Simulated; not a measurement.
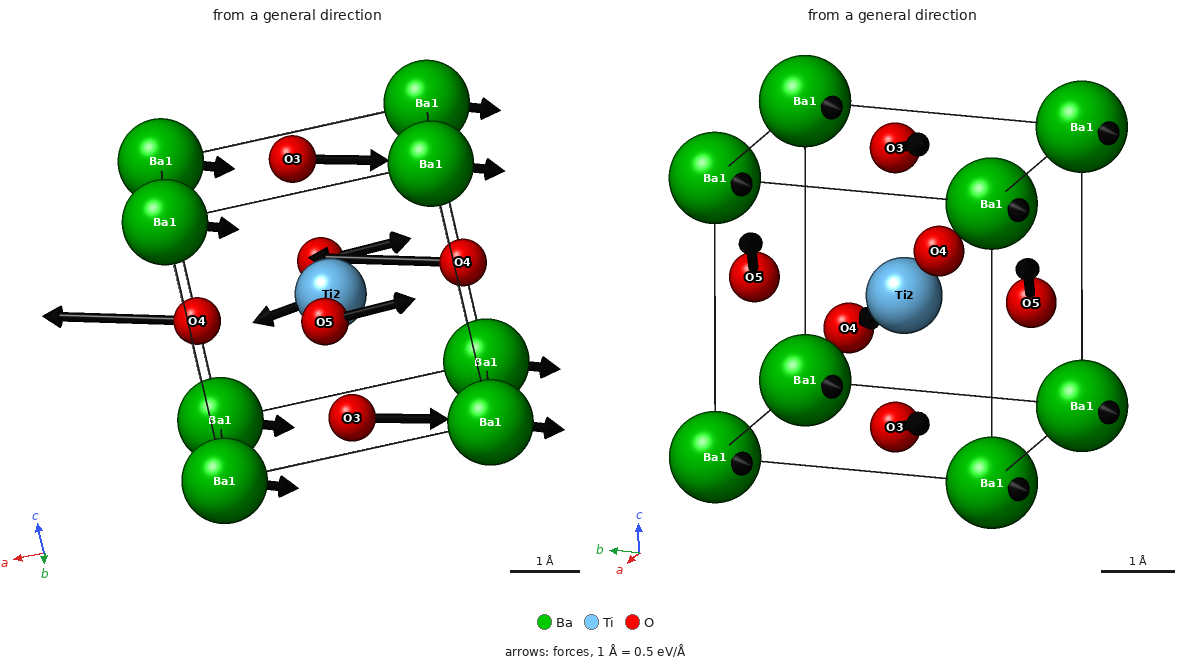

The image is a spheres-only drawing of a crystal, viewed from two general directions. The parallelepiped is the simulation cell. The arrows are the computed forces on the atoms.

System: BaTiO3. Level of theory and settings: unnamed code, DFT PBE, scalar-relativistic, plane waves, PAW, 420 eV cutoff, a 9×9×9 mesh of k-points, Gaussian smearing of 0.02 eV, no spin polarisation.

Is this an equilibrium geometry?

Answer. No. The atoms still feel forces of up to about 1 eV/Å, far above a usual threshold of 0.01 to 0.03 eV/Å.

Name the atom under the greatest force.

Answer. O4, about 1 eV/Å.

State the average force for each kind of atom.

Answer. Mean magnitudes: about Ba 0.27 eV/Å, Ti 0.37 eV/Å, O 0.71 eV/Å.

The structure was taken from a structure as deposited in the Crystallography Open Database. The cell was then strained or its atoms displaced on purpose. It was run through an electronic-structure code as a DFT input.

Cost: the PBE single point behind this (5 atoms in its input) took 56 s of wall time on one thread of Arm Neoverse V2, with a peak memory of 0.84 GiB. The host was shared, and the program was a development build.
